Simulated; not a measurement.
## Run report: Al, single-point calculation

Al (Cm, 4 atoms in the cell), computed with DFT PBE+D3(BJ), scalar-relativistic, plane waves, PAW, PAW set soft_1, no spin polarisation.

The structure derives from a Materials Project entry. Figures and captions count atoms from 1; the log counts them from 0 in places.

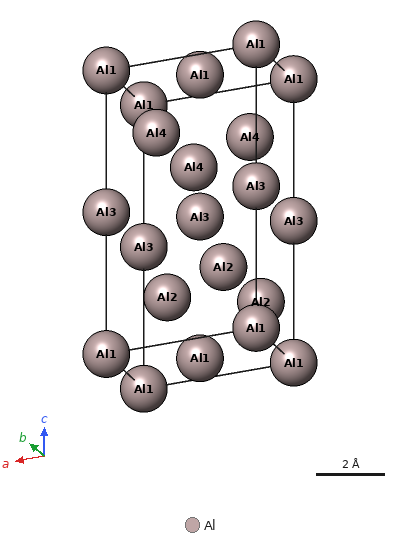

**Figure 1.** The structure as given in the input (spheres-only view of the cell 2 times as large as that of the calculation, set on its symmetry axes, seen at an oblique angle; atoms are numbered from 1 in the order of the input).

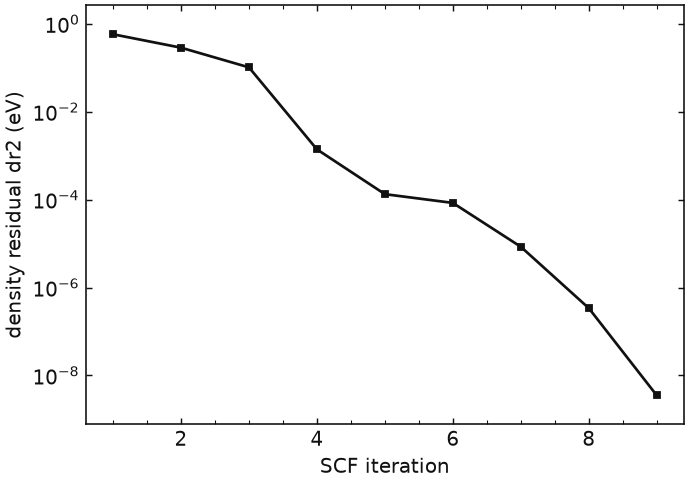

**Figure 2.** Convergence of the self-consistent field: density residual dr2 against the SCF iteration. The residual falls at every step.

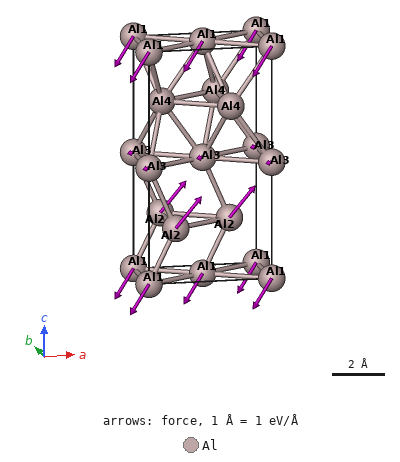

**Figure 3.** Forces on the atoms as pink arrows (ball-and-stick view of the cell 2 times as large as that of the calculation, set on its symmetry axes, seen slightly off an axis; atoms are numbered from 1 in the order of the input); the smallest are left out. The largest act on Al2 (1.61 eV/Å); Al1 (1.43 eV/Å). The geometry is not a stationary point of this energy.

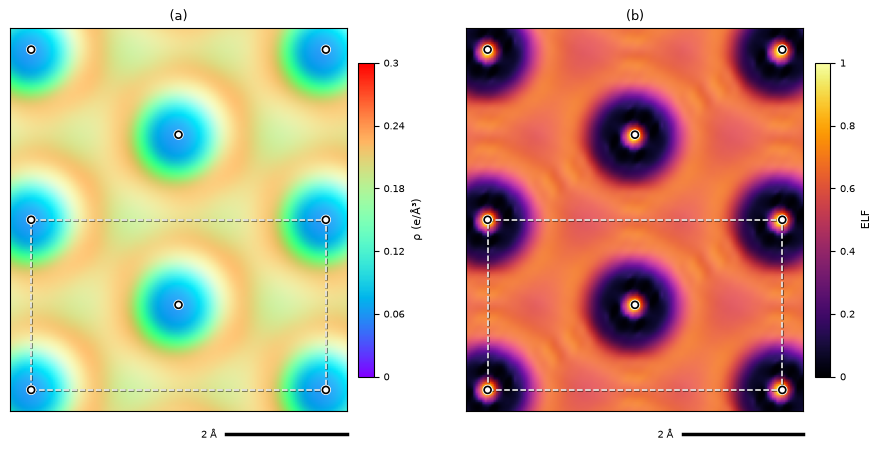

**Figure 4.** (a) valence charge density (pseudo); (b) ELF on the (001) plane of the conventional cell. Circles mark the nuclei in the plane (Al). Away from the nuclei the density in this plane falls to 0.19 e/Å³ at its lowest. The fields are those of the smooth PAW valence density.

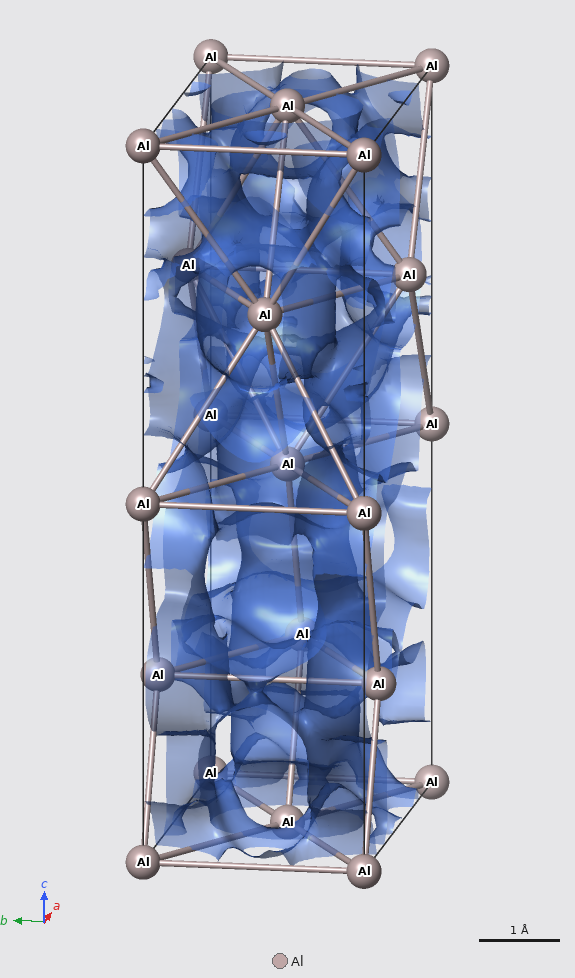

**Figure 5.** Isosurface of the ELF at 0.55 (blue), seen at an oblique angle. Only the valence region is drawn (cores and ρ < 0.01 e/Å³ removed). Sticks mark near contacts. The outline is the cell set on symmetry axes. Profiles from the grid: Al–Al (2.42 Å): the ELF peaks at about 0.85 between the atoms (a covalent bond).

The input that produced these results follows, with the program's output.

## Input file
```yaml
crystal:
  lattice:
    - [2.814422265, 0.0, 0.0]
    - [-1.4072111325, 2.4373611785, 0.0]
    - [0.0, 0.0, 9.241047071]
  atoms:
    - { symbol: Al, position: [0.0, 0.0, 0.0] }
    - { symbol: Al, position: [0.2184549959, 0.4369099917, 0.2348502016] }
    - { symbol: Al, position: [0.0, 0.0, 0.5] }
    - { symbol: Al, position: [0.6666666667, 0.3333333333, 0.75] }
basis:
  ecutwfc: 420
kpoints:
  mp_grid: { grid: [18, 18, 4] }
hamiltonian:
  xc: pbe
  pseudopotentials: { kind: paw, paw: { folder: soft_1 } }
  dispersion: d3bj
scf:
  occupations: { method: gaussian, width: 0.15 }
output:
  forces: true
  stress: true
  eigenvalues: true
  write_density: true
  write_potential: true
  elf: true
  volumetric_format: npy
```

Run as:
```bash
dft run input.yaml --threads 4 --pin off --max-ram 8192MiB --backend cpu --events-out ev --progress --plain --runs-dir out
```

## Log
```
Engine: dft, aarch64-unknown-linux-gnu
Pseudopotentials: kind: paw
Pseudopotential: Al, paw, valence charge 3, recommended cutoff 420 eV (normal), [file]
Functional definition: PBE
  parameter kappa = 0.804
  parameter beta = 0.06672455060314922
  exchange = pbe_x(kappa = kappa, mu = beta*pi^2/3)
  correlation = pbe_c(beta = beta)
Crystal: 4 atoms, lattice volume = 63.391 Å³
Basis set: ecut = 420 eV, 1243 PW (Γ), exchange–correlation on 40×40×128 points (8 copies of the dense FFT grid, shifted against one another)
Bands: 10, of which v1, the nominal top of the filled ones, is band 6 counted from 1 (5 counted from 0)
Symmetry: 2 space group operations
Space group: Cm (ITA 8), of the structure as read, at distance tolerance 4.0e-5 Å
k-points: 353 of 1296 (time reversal used)
Non-local potential: Al, projectors of the file, l = 0: 2, l = 1: 2, l = 2: 1
PAW form: soft (Blöchl's): semilocal exchange-correlation on the pseudo side does not see the compensation charge
PAW one-centre angular grid: Al, 110 points (default); XC on 64 Gauss nodes
Initial density: superposition of atomic densities (chi_scale 0.1, normalization cell)
Initial wavefunctions: pseudopotential atomic-orbital guess
Functional: x = pbe(κ = 0.804, μ = 0.2195149727645171), c = pbe(β = 0.06672455060314922)
SCF iter   1: F=—  HF=-2151.190482 eV  |F-HF|=—  |Δ(HF+E_count)|=         —  Δρ=2.43e-2  dr2=5.77e-1  ethr=3.10e-3  ⟨swp⟩=6.7  Hψ=62908  notcnv=0  defer=14
automatic band count: the SCF goes on with 14 bands, as 10 were too few: the levels above may hold too much charge
preconditioner: auto → none  [metal: Δε(μ)=0.010 eV  Ē_g=9.152 eV  σ=0.150 eV  W_gap=0.04  n_scr=6 (ndim 8)  ℏωp=16.2 eV  f_vac=0.000  D(μ)=1.50/eV (n_scr^D=6)  sad-step TF]
SCF iter   2: F=—  HF=-2151.106963 eV  |F-HF|=—  |Δ(HF+E_count)|=   8.35e-2  Δρ=1.60e-2  dr2=2.86e-1  ethr=3.10e-3  ⟨swp⟩=1.0  Hψ=7789  notcnv=0  defer=52
SCF iter   3: F=—  HF=-2151.018668 eV  |F-HF|=—  |Δ(HF+E_count)|=   8.83e-2  Δρ=3.16e-3  dr2=1.02e-1  ethr=2.38e-3  ⟨swp⟩=2.1  Hψ=6262  notcnv=0  defer=237
SCF iter   4: F=—  HF=-2151.008746 eV  |F-HF|=—  |Δ(HF+E_count)|=   9.92e-3  Δρ=6.30e-4  dr2=1.39e-3  ethr=8.53e-4  ⟨swp⟩=1.1  Hψ=4993  notcnv=0  defer=440
SCF iter   5: F=—  HF=-2151.008480 eV  |F-HF|=—  |Δ(HF+E_count)|=   2.66e-4  Δρ=1.93e-4  dr2=1.33e-4  ethr=1.16e-5  ⟨swp⟩=1.3  Hψ=4418  notcnv=0  defer=445
SCF iter   6: F=—  HF=-2151.008469 eV  |F-HF|=—  |Δ(HF+E_count)|=   1.13e-5  Δρ=1.01e-4  dr2=8.41e-5  ethr=1.11e-6  ⟨swp⟩=1.5  Hψ=4484  notcnv=0  defer=445
SCF iter   7: F=—  HF=-2151.008494 eV  |F-HF|=—  |Δ(HF+E_count)|=   2.51e-5  Δρ=3.79e-5  dr2=8.45e-6  ethr=7.01e-7  ⟨swp⟩=1.0  Hψ=4758  notcnv=0  defer=742
SCF iter   8: F=—  HF=-2151.008493 eV  |F-HF|=—  |Δ(HF+E_count)|=   7.74e-7  Δρ=9.92e-6  dr2=3.39e-7  ethr=7.04e-8  ⟨swp⟩=1.0  Hψ=4200  notcnv=0  defer=742
SCF iter   9: F=-2151.008493 eV  HF=-2151.008493 eV  |F-HF|=2.08e-9  |Δ(HF+E_count)|=   1.29e-8  Δρ=1.64e-6  dr2=3.51e-9  ethr=8.33e-10  ⟨swp⟩=10.6  Hψ=27410  notcnv=0
SCF 1 converged in 9 iterations: F = -2151.008493 eV  dr2 = 3.51e-9
  greatest PAW one-centre occupation: 0.463 electrons in one spin orbital (limit 2), on the Al atom at site 0 (counted from 0), in its partial waves of l = 0
SCF converged after 9 iterations
Free energy (F): -2151.008493 eV
Harris-Foulkes:  -2151.008493 eV  (|F-HF|=2.08e-9)
Internal energy: -2150.991360 eV  (E = F + TS)
E sigma→0 (E₀):  -2150.999927 eV
Entropy (-TS):   -0.017133 eV (-4.283 meV/atom)
Fermi energy:    8.304757 eV
--- Per-component energies (eV) ---
  E_band       = 45.741591
  E_kinetic    = 92.812716
  E_local      = 42.361566  (includes V_loc(G=0)·N_el)
  E_nonlocal   = 41.108948
  E_hartree    = 1.043412
  E_xc         = -151.978004
  E_vxc        = -118.237665  (∫ρ·V_xc dr)
  E_paw        = -1878.095266  (= ΣΔE_a)
  E_vpaw       = -14.390788  (= ΣTr[D̂ρ^β])
  E_aug_tail   = -0.000010  (compensation charges beyond the density's cutoff)
  E_ewald      = -296.840995
  E_disp       = -1.403728  (pairwise vdW)
  E_smearing   = -0.017133  (= −TS)
  E_closure    = 0.000000  (closes the sum)
  Σ components = -2151.008493   (vs F -2151.008493, Δ=0.00e0)
--- Forces (eV/Å), atoms counted from 1 ---
  atom   1  Al     0.00000000    -0.75765526    -1.21193135
  atom   2  Al     0.00000000     1.03841546     1.23583816
  atom   3  Al     0.00000000    -0.26292219    -0.04752222
  atom   4  Al     0.00000000    -0.01783742     0.02361499
  max |Σ_I F_I| component: 5.93e-7 eV/Å
--- Stress (GPa, compression-positive) ---
       -0.099219      -0.000000      -0.000000
       -0.000000       1.296514       2.526186
       -0.000000       2.526186       6.540084
  P = ⅓ Tr σ = 2.5791 GPa (25.791 kbar)
--- Band table (eV; the first three rows and the last of 353) ---
  k-point 0: bands = ["-3.0848", "-1.5176", "-1.1383", "3.5786", "3.8535", "11.6206", "11.8179", "19.1508", "19.3294", "19.4815", "19.6881", "19.9144", "20.3368", "20.4687"]
  k-point 1: bands = ["-2.9848", "-2.0877", "-0.3550", "2.1603", "5.4611", "9.4730", "14.0886", "18.5667", "19.3982", "19.5565", "19.6662", "19.8000", "20.0641", "20.2598"]
  k-point 2: bands = ["-2.7805", "-2.4981", "0.6820", "0.9185", "7.2881", "7.4747", "16.3627", "16.6388", "19.5180", "19.6569", "19.6979", "19.8035", "19.8943", "20.0173"]
  k-point 352: bands = ["1.6130", "2.4807", "4.1406", "6.3805", "6.9419", "7.6616", "8.1321", "8.6795", "9.5359", "10.2672", "10.8719", "12.0522", "13.1976", "14.0555"]
```

## Summary

- outcome: converged
- space group (tolerance 0.01 Å): Cm (8)
- electrons treated: 12
- free energy: −2151.0085 eV
- Fermi energy: 8.305 eV
- gap on the k-point mesh: none (metallic)
- pressure: 2.58 GPa
- largest force (length of the vector): 1.614 eV/Å
- hardware: 4 threads of Arm Neoverse N1, 98 GiB of memory available, shared host
- wall time: 23 s (CPU time 87 s)
- peak memory: 0.77 GiB
